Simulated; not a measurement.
# TiCl3F: one molecule under many settings

Aim: run TiCl3F under a spread of inputs, and see what each costs and gives.

Method: the settings change from run to run; program: unnamed code, Gaussian basis.

## Step 1: The relaxed structure

An earlier PBE0-D4 in a triple-zeta def2 set relaxation fixed the geometry.

SMILES `[F][Ti]([Cl])([Cl])[Cl]`, 5 atoms, charge 0, spin multiplicity 1.

Atoms are counted from 1 here; the program's logs count them from 0.

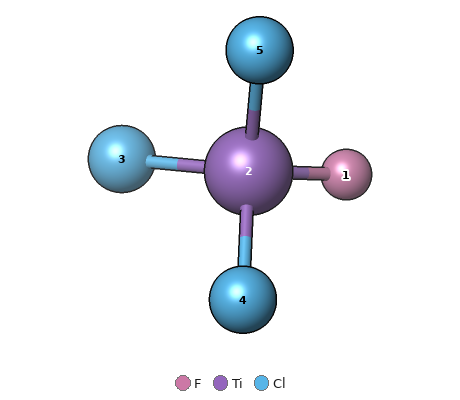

The structure; fluorine pink, titanium purple, chlorine blue; atoms are numbered from 1 in the order of the file.

As a file:

```xyz
5
Cl3FTi
F    -0.9983    0.0464    1.4990
Ti   -0.0363   -0.0119    0.0610
Cl    1.5390   -1.4766    0.3123
Cl   -1.2883   -0.5700   -1.6158
Cl    0.8338    1.9385   -0.2980
```

## Step 2: PBE/cc-pVTZ

Options: charge -1, multiplicity 2, a point charge of 2.00 e beside it.

The input, in.yaml:

```yaml
crystal:
  periodic: [false, false, false]
  atoms:
    - {symbol: F, position_ang: [-0.998290, 0.046362, 1.499040]}
    - {symbol: Ti, position_ang: [-0.036336, -0.011938, 0.060965]}
    - {symbol: Cl, position_ang: [1.539034, -1.476630, 0.312313]}
    - {symbol: Cl, position_ang: [-1.288294, -0.570034, -1.615766]}
    - {symbol: Cl, position_ang: [0.833786, 1.938541, -0.297952]}
basis:
  gaussian: {orbitals: cc-pVTZ, point_charges: [{charge: 2.00, position_ang: [4.795, -0.976, 0.092]}]}
total_charge: -1
magnetization: {spin_polarized: true, initial_magnetization: 1}
hamiltonian: {xc: {name: PBE}}
output: {forces: true}
```

The run is started by

```bash
$ dft run in.yaml --threads 4 --pin off --events-out ev --progress --plain --max-ram 10444MiB
```

Output:

```text
Functional definition: PBE
  name "PBE"
  cite "Perdew, Burke & Ernzerhof, Phys. Rev. Lett. 77, 3865 (1996) doi:10.1103/PhysRevLett.77.3865"
  parent pbe
  parameter kappa = 0.804
  parameter beta = 0.06672455060314922
  exchange = pbe_x(kappa = kappa, mu = beta*pi^2/3)
  correlation = pbe_c(beta = beta)
1472 factors; their error is unknown
mean field evaluation 1: about -63394.1707 eV, gradient 2.4e1 eV
mean field evaluation 2: about -63385.6464 eV, gradient 5.1e1 eV
mean field evaluation 4: about -63395.7464 eV, gradient 1.9e1 eV
mean field evaluation 8: about -63397.4669 eV, gradient 7.5e-1 eV
mean field evaluation 16: about -63397.4217 eV, gradient 2.6e-3 eV
mean field evaluation 32: about -63393.9631 eV, gradient 1.8e1 eV
mean field -63397.42173569 eV, -2329.8122764708 hartree, gradient 1.2e-5 eV, S^2 0.752048; 6 other end points of the search recorded, 0 dependent functions left out
the calculation of the forces begins
reference -63397.42179184 eV, -2329.8122785342 hartree; 42, 41 occupied and 158, 159 virtual orbitals, 1472 factors
Total energy: -63397.42179184 eV, -2329.8122785342 hartree
Atom 0 at    -0.998290     0.046362     1.499040 Å, force    -0.308385     0.040766     0.690255 eV/Å
Atom 1 at    -0.036336    -0.011938     0.060965 Å, force     1.054304     0.047173    -0.464638 eV/Å
Atom 2 at     1.539034    -1.476630     0.312313 Å, force     2.222549    -1.126288     0.180324 eV/Å
Atom 3 at    -1.288294    -0.570034    -1.615766 Å, force    -0.224499    -0.071804    -0.338257 eV/Å
Atom 4 at     0.833786     1.938541    -0.297952 Å, force     0.731252     0.507748    -0.102166 eV/Å
Dipole moment:    -2.739241     0.459720    -0.293570 e Å
```

Run time: 8 s. Hardware: 4 threads of Intel Xeon at 2.60GHz, shared host; peak memory 0.51 GiB.

Largest force 2.498 eV/Å, ⟨S²⟩ 0.752.

## Step 3: wB97M-V/def2-mTZVPP

in.yaml: that of step 2 with these lines changed.

```diff
@@ -9,6 +9,3 @@
 basis:
-  gaussian: {orbitals: cc-pVTZ, point_charges: [{charge: 2.00, position_ang: [4.795, -0.976, 0.092]}]}
-total_charge: -1
-magnetization: {spin_polarized: true, initial_magnetization: 1}
-hamiltonian: {xc: {name: PBE}}
-output: {forces: true}
+  gaussian: {orbitals: def2-mTZVPP}
+hamiltonian: {xc: {name: wB97M-V}}
```

The command is unchanged.

Output:

```text
Functional definition: wB97M-V
  name "wB97M-V"
  cite "Mardirossian & Head-Gordon, J. Chem. Phys. 144, 214110 (2016) doi:10.1063/1.4952647"
  cite "Becke, J. Chem. Phys. 107, 8554 (1997) doi:10.1063/1.475007"
  cite "Vydrov & Van Voorhis, J. Chem. Phys. 133, 244103 (2010) doi:10.1063/1.3521275"
  # Of w^i u^j: cxij and so on, Table III.
  parameter omega = 0.3/bohr
  parameter cx = 0.15
  parameter cx01 = 1.007
  parameter cx10 = 0.259
  parameter css00 = 0.443
  parameter css04 = -1.437
  parameter css10 = -4.535
  parameter css20 = -3.390
  parameter css43 = 4.278
  parameter cos00 = 1.000
  parameter cos10 = 1.358
  parameter cos20 = 2.924
  parameter cos21 = -8.812
  parameter cos60 = -1.390
  parameter cos61 = 9.142
  parameter b = 6.0
  parameter c = 0.01
  gx(w, u) = 1 - cx + cx01*u + cx10*w
  gss(w, u) = css00 + css04*u^4 + css10*w + css20*w^2 + css43*w^4*u^3
  gos(w, u) = cos00 + cos10*w + (cos20 + cos21*u)*w^2 + (cos60 + cos61*u)*w^6
  exchange = spin_sum(e_x_unif_sr(omega)*gx(b97_w, b97_u_x)) + cx*exact_x_sr(omega) + exact_x_lr(omega)
  correlation = spin_sum(e_c_pw_mod_same_spin*gss(b97_w, b97_u_same))
      + integral(e_c_pw_mod_opposite_spin*gos(b97_w_opposite, b97_u_opposite)) + vv10(b, c)
1271 factors; integrals over basis functions are off by at most 2.3e-4 eV
302 factors; integrals over basis functions are off by at most 8.3e-6 eV
mean field evaluation 1: about -63398.3082 eV, gradient 5.6e1 eV
mean field evaluation 2: about -63313.6978 eV, gradient 2.8e2 eV
mean field evaluation 4: about -63405.2956 eV, gradient 7.0e0 eV
mean field evaluation 8: about -63405.4112 eV, gradient 6.6e-1 eV
mean field evaluation 16: about -63405.4125 eV, gradient 4.3e-4 eV
mean field -63405.41249832 eV, -2330.1059315811 hartree, gradient 5.8e-5 eV, S^2 0.000000; 0 other end points of the search recorded, 0 dependent functions left out
reference -63405.41254166 eV, -2330.1059331736 hartree; 41, 41 occupied and 97, 97 virtual orbitals, 1271 factors
Total energy: -63405.41254166 eV, -2330.1059331736 hartree
```

Wall time 5.5 s (4 threads of Intel Xeon at 2.60GHz, shared host); peak memory 0.51 GiB.

## Step 4: HSE06/def2-TZVP

Set apart from the defaults: multiplicity 3.

in.yaml: that of step 3 with these lines changed.

```diff
@@ -9,3 +9,5 @@
 basis:
-  gaussian: {orbitals: def2-mTZVPP}
-hamiltonian: {xc: {name: wB97M-V}}
+  gaussian: {orbitals: def2-TZVP}
+magnetization: {spin_polarized: true, initial_magnetization: 2}
+hamiltonian: {xc: {name: HSE06}}
+output: {forces: true}
```

The command is unchanged.

Output:

```text
Functional definition: HSE06
  name "HSE06"
  cite "Heyd, Scuseria & Ernzerhof, J. Chem. Phys. 118, 8207 (2003) doi:10.1063/1.1564060"
  cite "Krukau, Vydrov, Izmaylov & Scuseria, J. Chem. Phys. 125, 224106 (2006) doi:10.1063/1.2404663"
  cite "Heyd & Scuseria, J. Chem. Phys. 120, 7274 (2004) doi:10.1063/1.1668634"
  cite "Ernzerhof & Perdew, J. Chem. Phys. 109, 3313 (1998) doi:10.1063/1.476928"
  cite "Perdew, Burke & Ernzerhof, Phys. Rev. Lett. 77, 3865 (1996) doi:10.1103/PhysRevLett.77.3865"
  parent pbe
  parameter a = 0.25
  parameter omega = 0.11/bohr
  # The whole range is PBE's own exchange, as in plane waves. The composition of these papers is wPBEh.
  exchange = pbe_x - a*pbe_x_sr(omega) + a*exact_x_sr(omega)
  correlation = pbe_c
1426 factors; their error is unknown
83 factors; integrals over basis functions are off by at most 3.6e-7 eV
mean field evaluation 1: about -63380.0273 eV, gradient 3.4e1 eV
mean field evaluation 2: about -63352.0534 eV, gradient 8.4e1 eV
mean field evaluation 4: about -63383.9514 eV, gradient 1.0e1 eV
mean field evaluation 8: about -63384.4978 eV, gradient 1.5e0 eV
mean field evaluation 16: about -63384.7647 eV, gradient 2.4e-2 eV
mean field evaluation 32: about -63384.7664 eV, gradient 5.7e-4 eV
mean field evaluation 64: about -63384.7650 eV, gradient 4.9e-1 eV
mean field evaluation 96: about -63384.6513 eV, gradient 7.9e-1 eV
mean field evaluation 128: about -63384.6607 eV, gradient 6.9e-1 eV
mean field evaluation 160: about -63384.4530 eV, gradient 9.8e-2 eV
mean field -63384.76636148 eV, -2329.3472000465 hartree, gradient 2.6e-6 eV, S^2 2.008336; 20 other end points of the search recorded, 0 dependent functions left out
the calculation of the forces begins
reference -63384.76640885 eV, -2329.3472017875 hartree; 42, 40 occupied and 145, 147 virtual orbitals, 1426 factors
Total energy: -63384.76640885 eV, -2329.3472017875 hartree
Atom 0 at    -0.998290     0.046362     1.499040 Å, force    -0.592417     0.327711     1.022787 eV/Å
Atom 1 at    -0.036336    -0.011938     0.060965 Å, force    -1.135669    -0.813160     1.283613 eV/Å
Atom 2 at     1.539034    -1.476630     0.312313 Å, force     1.660522    -1.222646    -0.003710 eV/Å
Atom 3 at    -1.288294    -0.570034    -1.615766 Å, force    -0.954631    -0.384041    -1.787182 eV/Å
Atom 4 at     0.833786     1.938541    -0.297952 Å, force     1.022195     2.092135    -0.515508 eV/Å
Dipole moment:     0.152800     0.044091    -0.203384 e Å
```

Run time: 70 s. Hardware: 4 threads of Intel Xeon at 2.60GHz, shared host; peak memory 1.4 GiB.

Largest force 2.385 eV/Å, dipole 1.24 D, ⟨S²⟩ 2.008.

## Step 5: wB97X-V/cc-pVTZ-DK

Options: charge +1, multiplicity 2, restricted open-shell orbitals, atoms shaken by 0.15 Å, relativity set to scalar, the search for lower states set to off.

The input, in.yaml:

```yaml
crystal:
  periodic: [false, false, false]
  atoms:
    - {symbol: F, position_ang: [-1.156819, -0.127372, 1.646262]}
    - {symbol: Ti, position_ang: [-0.001341, 0.113776, 0.045886]}
    - {symbol: Cl, position_ang: [1.730229, -1.323237, 0.506819]}
    - {symbol: Cl, position_ang: [-1.190576, -0.326177, -1.593263]}
    - {symbol: Cl, position_ang: [0.808487, 2.168339, -0.273443]}
basis:
  gaussian: {orbitals: cc-pVTZ-DK}
total_charge: 1
magnetization: {spin_polarized: false, initial_magnetization: 1}
hamiltonian: {xc: {name: wB97X-V}, pseudopotentials: {relativity: scalar}}
scf: {lower_state_search: off}
```

Launched as before.

Output:

```text
Functional definition: wB97X-V
  name "wB97X-V"
  cite "Mardirossian & Head-Gordon, Phys. Chem. Chem. Phys. 16, 9904 (2014) doi:10.1039/C3CP54374A"
  cite "Becke, J. Chem. Phys. 107, 8554 (1997) doi:10.1063/1.475007"
  cite "Vydrov & Van Voorhis, J. Chem. Phys. 133, 244103 (2010) doi:10.1063/1.3521275"
  parameter omega = 0.3/bohr
  parameter cx = 0.167
  parameter cx1 = 0.603
  parameter cx2 = 1.194
  parameter css0 = 0.556
  parameter css1 = -0.257
  parameter cos0 = 1.219
  parameter cos1 = -1.850
  parameter b = 6.0
  parameter c = 0.01
  exchange = spin_sum(e_x_unif_sr(omega)*poly(b97_u_x, 1 - cx, cx1, cx2)) + cx*exact_x_sr(omega) + exact_x_lr(omega)
  correlation = spin_sum(e_c_pw_same_spin*poly(b97_u_same, css0, css1))
      + integral(e_c_pw_opposite_spin*poly(b97_u_opposite, cos0, cos1)) + vv10(b, c)
these checks for a lower state are left out or cut short: stability, starts, cluster_reference, orbital_swaps, neighbouring_geometries, increment
1573 factors; their error is unknown
243 factors; integrals over basis functions are off by at most 7.8e-5 eV
mean field evaluation 1: about -63615.8272 eV, gradient 6.9e1 eV
mean field evaluation 2: about -63300.6270 eV, gradient 4.1e2 eV
mean field evaluation 4: about -63624.4549 eV, gradient 1.2e1 eV
mean field evaluation 8: about -63624.7165 eV, gradient 1.6e0 eV
mean field evaluation 16: about -63625.0525 eV, gradient 3.3e-1 eV
mean field -63625.05463371 eV, -2338.1776311779 hartree, gradient 7.8e-6 eV, S^2 0.750000; 0 other end points of the search recorded, 0 dependent functions left out
reference -63625.05463103 eV, -2338.1776310794 hartree; 41, 40 occupied and 159, 160 virtual orbitals, 1573 factors
Total energy: -63625.05463103 eV, -2338.1776310794 hartree
Relativity: scalar
Checks for a lower state left out: stability, starts, cluster_reference, orbital_swaps, neighbouring_geometries, increment
```

Run time: 11 s. Hardware: 4 threads of Intel Xeon at 2.60GHz, shared host; peak memory 1.1 GiB.

## Step 6: BHLYP/def2-SVPD

The input, in.yaml:

```yaml
crystal:
  periodic: [false, false, false]
  atoms:
    - {symbol: F, position_ang: [-0.998290, 0.046362, 1.499040]}
    - {symbol: Ti, position_ang: [-0.036336, -0.011938, 0.060965]}
    - {symbol: Cl, position_ang: [1.539034, -1.476630, 0.312313]}
    - {symbol: Cl, position_ang: [-1.288294, -0.570034, -1.615766]}
    - {symbol: Cl, position_ang: [0.833786, 1.938541, -0.297952]}
basis:
  gaussian: {orbitals: def2-SVPD}
hamiltonian: {xc: {name: BHLYP}}
output: {forces: true}
```

Launched as before.

Output:

```text
Functional definition: BHLYP
  name "BHLYP"
  cite "Becke, J. Chem. Phys. 98, 1372 (1993) doi:10.1063/1.464304"
  cite "Becke, Phys. Rev. A 38, 3098 (1988) doi:10.1103/PhysRevA.38.3098"
  cite "Lee, Yang & Parr, Phys. Rev. B 37, 785 (1988) doi:10.1103/PhysRevB.37.785"
  parameter a = 0.5
  exchange = (1 - a)*b88_x + a*exact_x
  correlation = lyp_c
1314 factors; integrals over basis functions are off by at most 7.6e-4 eV
mean field evaluation 1: about -63382.2555 eV, gradient 5.3e1 eV
mean field evaluation 2: about -63262.7999 eV, gradient 2.9e2 eV
mean field evaluation 4: about -63388.7521 eV, gradient 9.2e0 eV
mean field evaluation 8: about -63389.0716 eV, gradient 2.6e-1 eV
mean field evaluation 16: about -63389.0720 eV, gradient 1.9e-4 eV
mean field -63389.07203693 eV, -2329.5054307008 hartree, gradient 4.4e-5 eV, S^2 0.000000; 0 other end points of the search recorded, 0 dependent functions left out
the calculation of the forces begins
reference -63389.07221948 eV, -2329.5054374096 hartree; 41, 41 occupied and 97, 97 virtual orbitals, 1314 factors
Total energy: -63389.07221948 eV, -2329.5054374096 hartree
Atom 0 at    -0.998290     0.046362     1.499040 Å, force     0.111078    -0.006719    -0.166107 eV/Å
Atom 1 at    -0.036336    -0.011938     0.060965 Å, force    -0.112732     0.006981     0.168329 eV/Å
Atom 2 at     1.539034    -1.476630     0.312313 Å, force     0.013941    -0.016416     0.008797 eV/Å
Atom 3 at    -1.288294    -0.570034    -1.615766 Å, force    -0.018239    -0.006214    -0.013021 eV/Å
Atom 4 at     0.833786     1.938541    -0.297952 Å, force     0.005952     0.022368     0.002002 eV/Å
Dipole moment:     0.043307    -0.002629    -0.064742 e Å
```

It took 2.5 s on 4 threads of Intel Xeon at 2.60GHz, shared host.

Largest force 0.203 eV/Å, dipole 0.37 D.

## Step 7: revPBE0/6-31G*

This run has charge +1, multiplicity 2, D4 dispersion.

in.yaml: that of step 6 with these lines changed.

```diff
@@ -9,4 +9,6 @@
 basis:
-  gaussian: {orbitals: def2-SVPD}
-hamiltonian: {xc: {name: BHLYP}}
+  gaussian: {orbitals: "6-31G*"}
+total_charge: 1
+magnetization: {spin_polarized: true, initial_magnetization: 1}
+hamiltonian: {xc: {name: revPBE0}, dispersion: d4}
 output: {forces: true}
```

Same command.

Output:

```text
Functional definition: revPBE0
  name "revPBE0"
  cite "Zhang & Yang, Phys. Rev. Lett. 80, 890 (1998) doi:10.1103/PhysRevLett.80.890"
  cite "Adamo & Barone, J. Chem. Phys. 110, 6158 (1999) doi:10.1063/1.478522"
  cite "Perdew, Burke & Ernzerhof, Phys. Rev. Lett. 77, 3865 (1996) doi:10.1103/PhysRevLett.77.3865"
  parameter a = 0.25
  parameter kappa = 1.245
  parameter beta = 0.06672455060314922
  exchange = (1 - a)*pbe_x(kappa = kappa, mu = beta*pi^2/3) + a*exact_x
  correlation = pbe_c(beta = beta)
987 factors; integrals over basis functions are off by at most 7.8e-4 eV
mean field evaluation 1: about -63375.2422 eV, gradient 4.3e1 eV
mean field evaluation 2: about -63073.4176 eV, gradient 2.9e2 eV
mean field evaluation 4: about -63381.7777 eV, gradient 1.0e1 eV
mean field evaluation 8: about -63382.2002 eV, gradient 2.2e-1 eV
mean field evaluation 16: about -63382.2481 eV, gradient 9.0e-4 eV
mean field evaluation 32: about -63382.2481 eV, gradient 3.0e-5 eV
mean field -63382.24807376 eV, -2329.2546546801 hartree, gradient 1.5e-5 eV, S^2 0.779391; 6 other end points of the search recorded, 0 dependent functions left out
the calculation of the forces begins
reference -63382.24815106 eV, -2329.2546575206 hartree; 41, 40 occupied and 67, 68 virtual orbitals, 987 factors
Total energy: -63382.65182580 eV, -2329.2694922936 hartree
Atom 0 at    -0.998290     0.046362     1.499040 Å, force     0.845756    -0.051245    -1.264409 eV/Å
Atom 1 at    -0.036336    -0.011938     0.060965 Å, force    -1.287599     0.077828     1.925322 eV/Å
Atom 2 at     1.539034    -1.476630     0.312313 Å, force     0.302217    -0.198440    -0.108912 eV/Å
Atom 3 at    -1.288294    -0.570034    -1.615766 Å, force    -0.069777    -0.079081    -0.362684 eV/Å
Atom 4 at     0.833786     1.938541    -0.297952 Å, force     0.209403     0.250937    -0.189317 eV/Å
Dipole moment:     0.142226    -0.008607    -0.212644 e Å
```

Wall time 4.7 s (4 threads of Intel Xeon at 2.60GHz, shared host).

Largest force 2.318 eV/Å, ⟨S²⟩ 0.779.

## Step 8: r2SCANh/x2c-TZVPPall

in.yaml: that of step 7 with these lines changed.

```diff
@@ -9,6 +9,4 @@
 basis:
-  gaussian: {orbitals: "6-31G*"}
-total_charge: 1
-magnetization: {spin_polarized: true, initial_magnetization: 1}
-hamiltonian: {xc: {name: revPBE0}, dispersion: d4}
+  gaussian: {orbitals: x2c-TZVPPall}
+hamiltonian: {xc: {name: r2SCANh}}
 output: {forces: true}
```

The command is unchanged.

Output:

```text
Functional definition: r2SCANh
  name "r2SCANh"
  cite "Bursch, Neugebauer, Ehlert & Grimme, J. Chem. Phys. 156, 134105 (2022) doi:10.1063/5.0086040"
  cite "Furness, Kaplan, Ning, Perdew & Sun, J. Phys. Chem. Lett. 11, 8208 (2020) doi:10.1021/acs.jpclett.0c02405"
  cite "Furness, Kaplan, Ning, Perdew & Sun, J. Phys. Chem. Lett. 11, 9248 (2020) doi:10.1021/acs.jpclett.0c03077"
  parent r2scan
  parameter a = 0.1
  parameter k0 = 0.174
  parameter k1 = 0.065
  parameter a1 = 4.9479
  exchange = (1 - a)*r2scan_x(k0 = k0, k1 = k1, a1 = a1) + a*exact_x
  correlation = r2scan_c
1489 factors; their error is unknown
mean field evaluation 1: about -63640.0456 eV, gradient 3.9e1 eV
mean field evaluation 2: about -63615.7887 eV, gradient 1.4e2 eV
mean field evaluation 4: about -63640.9873 eV, gradient 2.7e1 eV
mean field evaluation 8: about -63642.4289 eV, gradient 5.8e-2 eV
mean field evaluation 16: about -63642.4837 eV, gradient 4.0e-5 eV
mean field -63642.48372858 eV, -2338.8181386003 hartree, gradient 4.2e-5 eV, S^2 0.000000; 0 other end points of the search recorded, 0 dependent functions left out
the calculation of the forces begins
reference -63642.48374198 eV, -2338.8181390928 hartree; 41, 41 occupied and 180, 180 virtual orbitals, 1489 factors
Total energy: -63642.48374198 eV, -2338.8181390928 hartree
Relativity: scalar
Atom 0 at    -0.998290     0.046362     1.499040 Å, force    -0.023016     0.001453     0.034272 eV/Å
Atom 1 at    -0.036336    -0.011938     0.060965 Å, force    -0.019235     0.001755     0.027717 eV/Å
Atom 2 at     1.539034    -1.476630     0.312313 Å, force     0.076745    -0.077543     0.024024 eV/Å
Atom 3 at    -1.288294    -0.570034    -1.615766 Å, force    -0.073947    -0.029851    -0.078217 eV/Å
Atom 4 at     0.833786     1.938541    -0.297952 Å, force     0.039452     0.104186    -0.007796 eV/Å
Dipole moment:     0.029356    -0.001779    -0.043895 e Å
```

Wall time 5.5 s (4 threads of Intel Xeon at 2.60GHz, shared host); peak memory 0.83 GiB.

Largest force 0.112 eV/Å, dipole 0.25 D.

## Step 9: The runs in one table

| level | charge | multiplicity | geometry | functions | energy (eV) | time |
| --- | --- | --- | --- | --- | --- | --- |
| PBE/cc-pVTZ | -1 | 2 | relaxed, point charge | 200 | -63397.422 | 8 s |
| wB97M-V/def2-mTZVPP | 0 | 1 | relaxed | 138 | -63405.413 | 5.5 s |
| HSE06/def2-TZVP | 0 | 3 | relaxed | 187 | -63384.766 | 70 s |
| wB97X-V/cc-pVTZ-DK | 1 | 2 | shaken | 200 | -63625.055 | 11 s |
| BHLYP/def2-SVPD | 0 | 1 | relaxed | 138 | -63389.072 | 2.5 s |
| revPBE0/6-31G* | 1 | 2 | relaxed | 108 | -63382.652 | 4.7 s |
| r2SCANh/x2c-TZVPPall | 0 | 1 | relaxed | 221 | -63642.484 | 5.5 s |

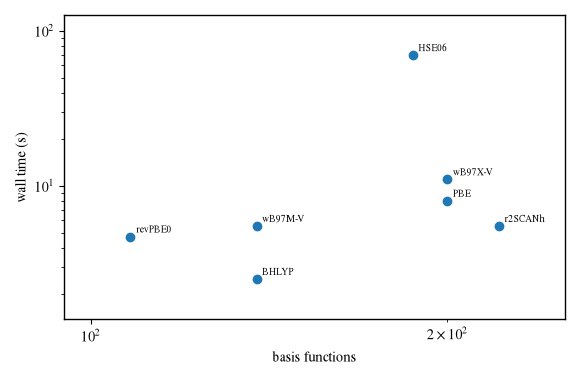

Wall time against the number of basis functions (shared host).

## Step 10: What came out

| quantity | value |
| --- | --- |
| runs | 7 |
| quickest | BHLYP/def2-SVPD, 2.5 s |
| slowest | HSE06/def2-TZVP, 70 s |
| spread of total energies, same state and geometry | 253.4 eV |
| dipole, same state and geometry | 0.25 to 0.37 D |

HSE06/def2-TZVP took 28 times as long as BHLYP/def2-SVPD. The jobs differ in tasks and options as well as level. Total energies at one charge and spin differ by 253 eV between levels, so only differences within one level mean anything. Some of these runs are scalar-relativistic and others not, which shifts the totals of all-electron atoms past neon by several eV an atom and more; core potentials, where a basis has them, take the core out of the total altogether. At the PBE0-D4/def2-TZVP geometry and in the same state, the sound runs without point charges leave forces up to 0.20 eV/Å (BHLYP/def2-SVPD).
